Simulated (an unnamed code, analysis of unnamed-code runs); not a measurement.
# Hyperfine coupling of the H centre (neutral interstitial F) in CaF2 (PBE0 on PBE structures), part 2 of 2

Subject: H centre (neutral interstitial F) in CaF2. Wanted: its hyperfine coupling, in one set-up (PBE0 on PBE structures, 96-site cell, PBE lattice, 420 eV, k: 2x2x2 shifted 0.5 0.5 0.5 then the zone centre alone). The model is a cell of 96 host atoms with 1 F put in. The isotropic coupling follows from the spin density at the nucleus, the nuclear g-factor and the total spin. Exact exchange opens the gap, stiffens bonds and lessens the self-interaction error, at many times the cost.

unnamed code; PBE0 on PBE structures, 96-site cell, PBE lattice, 420 eV, k: 2x2x2 shifted 0.5 0.5 0.5 then the zone centre alone.

So far: The starting structure; Relaxation, charge 0.

### 2. Relaxation, charge 0 (continued)

Level of this step: plane-wave PAW DFT, PBE; relaxation of all atoms of a defect supercell (unnamed code).

Step by step:

| step | energy less that of the first step (eV) | largest force component (eV/Å) |
| --- | --- | --- |
| 1 | 0.0000 | 1.3187 |
| 2 | -0.5174 | 0.6749 |
| 3 | -0.7426 | 0.4018 |
| 4 | -0.8198 | 0.1272 |
| 5 | -0.8397 | 0.0379 |
| 6 | -0.7936 | 0.2316 |
| 7 | -0.8468 | 0.0164 |

Relaxation step 6 was tried and not accepted.

The run keeps the 6 symmetry operations that it works with, so distortions that break them were not tested.

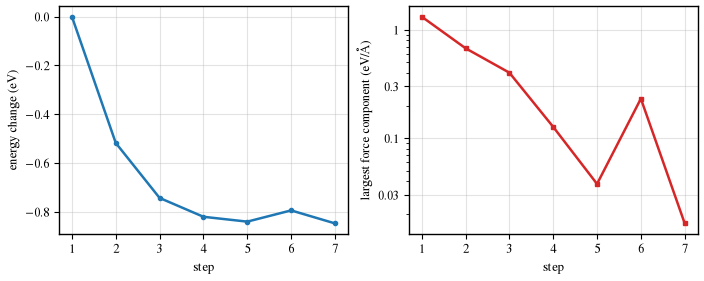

Energy and largest force along the relaxation.

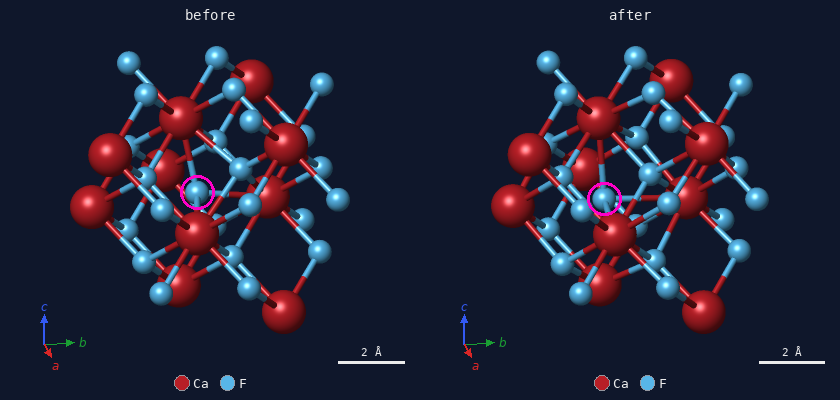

Before and after: the atoms that start within 5 Å of the centre. F97, which moves most, is ringed if it is among them.

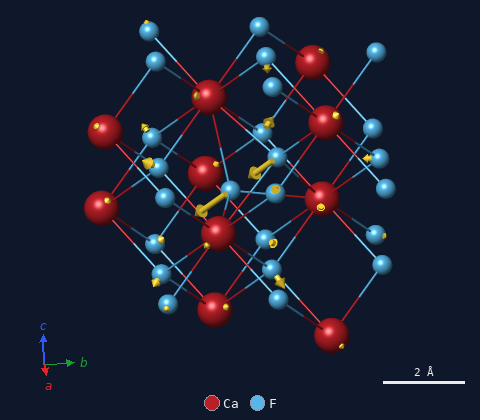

Displacements in the relaxation near the centre, exaggerated; the longest in the cell stands for 0.56 Å.

The atoms that moved most (Å):

| atom | dx | dy | dz | length |
| --- | --- | --- | --- | --- |
| F97 | -0.323 | -0.323 | -0.323 | 0.559 |
| F12 | -0.255 | -0.255 | -0.255 | 0.441 |
| F6 | -0.122 | 0.084 | 0.084 | 0.170 |
| F7 | 0.084 | -0.122 | 0.084 | 0.170 |
| F8 | 0.084 | 0.084 | -0.122 | 0.170 |
| F11 | 0.075 | -0.056 | -0.056 | 0.108 |
| F9 | -0.056 | -0.056 | 0.075 | 0.108 |
| F10 | -0.056 | 0.075 | -0.056 | 0.108 |

Neighbours of F97 at the end:

| atom | distance (Å) |
| --- | --- |
| F12 | 2.082 |
| F8 | 2.493 |
| F7 | 2.493 |
| F6 | 2.493 |
| F5 | 2.524 |
| F9 | 2.571 |
| F11 | 2.571 |
| F10 | 2.571 |

Read from the output:

| Item | Value |
| --- | --- |
| free energy | -110878.4911 eV |
| total moment | 1 μB |
| integral of the absolute spin density | 1.094 μB |
| spin contamination | 0.002026 |

The relaxation ends 8.7 meV an atom lower, with a largest force component of 0.016 eV/Å.

### 3. Contact spin densities

The relaxed structure is kept, and the final numbers are taken at the final level and k-points.

This step: plane-wave PAW DFT, PBE0; single point of a defect supercell on the structure relaxed with PBE.

point/input.yaml

```yaml
crystal:
  lattice:
    - [11.02087041, 0.0, 0.0]
    - [0.0, 11.02087041, 0.0]
    - [0.0, 0.0, 11.02087041]
  atoms:
    - { symbol: Ca, position: [0.001021158, 0.001021158, 0.001021158] }
    - { symbol: Ca, position: [0.00172942, 0.253349696, 0.253349696] }
[... 3 atom lines left out ...]
    - { symbol: F, position: [0.113938697, 0.382622095, 0.382622095] }
    - { symbol: F, position: [0.382622095, 0.113938697, 0.382622095] }
    - { symbol: F, position: [0.382622095, 0.382622095, 0.113938697] }
[... 3 atom lines left out ...]
    - { symbol: F, position: [0.370235673, 0.370235673, 0.370235673] }
[... 3 atom lines left out ...]
    - { symbol: Ca, position: [0.245322742, 0.245322742, 0.499563167] }
[... 3 atom lines left out ...]
    - { symbol: F, position: [0.37557571, 0.37557571, 0.616385291] }
[... 6 atom lines left out ...]
    - { symbol: Ca, position: [0.245322742, 0.499563167, 0.245322742] }
[... 3 atom lines left out ...]
    - { symbol: F, position: [0.37557571, 0.616385291, 0.37557571] }
[... 18 atom lines left out ...]
    - { symbol: Ca, position: [0.499563167, 0.245322742, 0.245322742] }
[... 3 atom lines left out ...]
    - { symbol: F, position: [0.616385291, 0.37557571, 0.37557571] }
[... 30 atom lines left out ...]
    - { symbol: Ca, position: [0.504296754, 0.504296754, 0.504296754] }
[... 11 atom lines left out ...]
    - { symbol: F, position: [0.261146845, 0.261146845, 0.261146845] }
basis:
  ecutwfc: 420
  xc_grid: 2
hamiltonian:
  xc: pbe0
kpoints:
  mp_grid: { grid: [1, 1, 1] }
magnetization:
  spin_polarized: true
  initial_magnetization: 1
  spin_locking: { lock_magnetization: hard }
scf:
  occupations: { method: fermi_dirac, width: 0.01 }
  max_iter: 120
output:
  forces: true
  efg: {}
  eigenvalues: true
checkpoint:
  read: "../relax.run"
```

On the command line:

```sh
$ dft run input.yaml --threads 4 --pin off --max-ram 7536MiB --backend cpu --events-out ev --progress --plain --runs-dir out
```

Numbers of over 12 decimals in the logs are rounded to 6 here.

Log:

```text
[...]
Warning: checkpoint.read: hamiltonian.xc differs: saved pbe, current pbe0; the SCF iterates under this deck's functional from the saved state
[...]
Crystal: 97 atoms, lattice volume = 1338.590 Å³
Basis set: ecut = 420 eV, 26145 PW (Γ), exchange–correlation on 150×150×150 points (8 copies of the dense FFT grid, shifted against one another)
Bands: 485, of which v1, the nominal top of the filled ones, is band 388 counted from 1 (387 counted from 0)
Symmetry: 6 space group operations
[...]
k-points: 1
[...]
Starting moments: Σ|m| = 1 μB on 97 of 97 sites; this step starts from the density that it was given
[...]
iter 1 solved again at ethr=3.31e-5 eV; its pass at ethr=1.00e-1 eV (dr2=2.56e-1 eV) is discarded
[...]
atom  12  F  V_zz =   +14.535048   η = 0.0000   by run symmetry: allowed
[...]
atom  16  Ca V_zz =    -0.606672   η = 0.3279   by run symmetry: allowed
[...]
atom  27  Ca V_zz =    -0.606672   η = 0.3279   by run symmetry: allowed
[...]
atom  31  F  V_zz =    -0.287297   η = 0.6262   by run symmetry: allowed
[...]
atom  50  Ca V_zz =    -0.606672   η = 0.3279   by run symmetry: allowed
[...]
atom  54  F  V_zz =    -0.287297   η = 0.6262   by run symmetry: allowed
[...]
atom  97  F  V_zz =   +37.553150   η = 0.0000   by run symmetry: allowed
[...]
--- Band table (eV) ---
[...]
[key lines of the parts left out:]
Magnetization: 1.0000 μB (388.0000 up, 387.0000 down)
Free energy (F): -110910.688407 eV
Fermi energy:    2.790455 (↑ 6.132205, ↓ 2.787732) eV
```

Run time: 24 min. Hardware: 4 threads of Arm Neoverse V2, shared host; peak memory 5.7 GiB.

Read from the output:

| Property | Result |
| --- | --- |
| free energy | -110910.6884 eV |
| total moment | 1 μB |
| integral of the absolute spin density | 1.139 μB |
| spin contamination | 0.005669 |

The largest moments in the atoms' spheres: F97 0.65, F12 0.28, F5 0.04, F10 0.00, F9 0.00, F11 0.00 μB.

Contact couplings A = (2/3) μ0 ge μB gN μN ρs / (2S h), for each element's most abundant magnetic isotope:

| atom | isotope | distance from the centre (Å) | contact spin density (e/Å³) | A (MHz) |
| --- | --- | --- | --- | --- |
| F12 | 19F | 0.72 | 0.546 | 340.3 |
| F97 | 19F | 1.37 | 0.463 | 288.8 |
| F5 | 19F | 3.89 | 0.0907 | 56.6 |
| F6 | 19F | 2.53 | -0.0139 | -8.7 |
| F7 | 19F | 2.53 | -0.0139 | -8.7 |
| F8 | 19F | 2.53 | -0.0139 | -8.7 |
| F20 | 19F | 3.20 | 0.00624 | 3.9 |
| F31 | 19F | 3.20 | 0.00624 | 3.9 |
| F54 | 19F | 3.20 | 0.00624 | 3.9 |
| Ca16 | 43Ca | 2.29 | -0.0352 | 1.6 |

### 4. Results

```yaml
19f_on_the_interstitial_side_contact_part: 288.8 MHz
19f_on_the_lattice_side_contact_part: 340.3 MHz
integral_of_the_absolute_spin_density: 1.14 μB
time_of_the_whole_chain: 47 min on 4 threads
```

What this shows: 19F on the interstitial side, contact part: computed 288.8 MHz, measured 644.6 MHz; 355.7 MHz (55 %) below the measurement. 19F on the lattice side, contact part: computed 340.3 MHz, measured 619.4 MHz; 279.1 MHz (45 %) below the measurement. Only the isotropic (Fermi contact) part is computed, with core polarisation; no vibrational averaging. Limits: the zone centre alone is a coarse sampling for this cell; the structure comes from another functional than the final numbers.

[Logs are printed without paths, hosts, clocks, repeated set-up lines and the standing remarks that a program may print on its own settings, such as how far it seeks lower states.]

[Hosts, paths, dates, database ids (printed as entryN), source tags and the programs' standing remarks are cut or masked in the printed files.]

[For some hosts the program warned that the k-mesh of the response run may be too coarse for force constants and the static dielectric constant; such warnings are not shown here.]
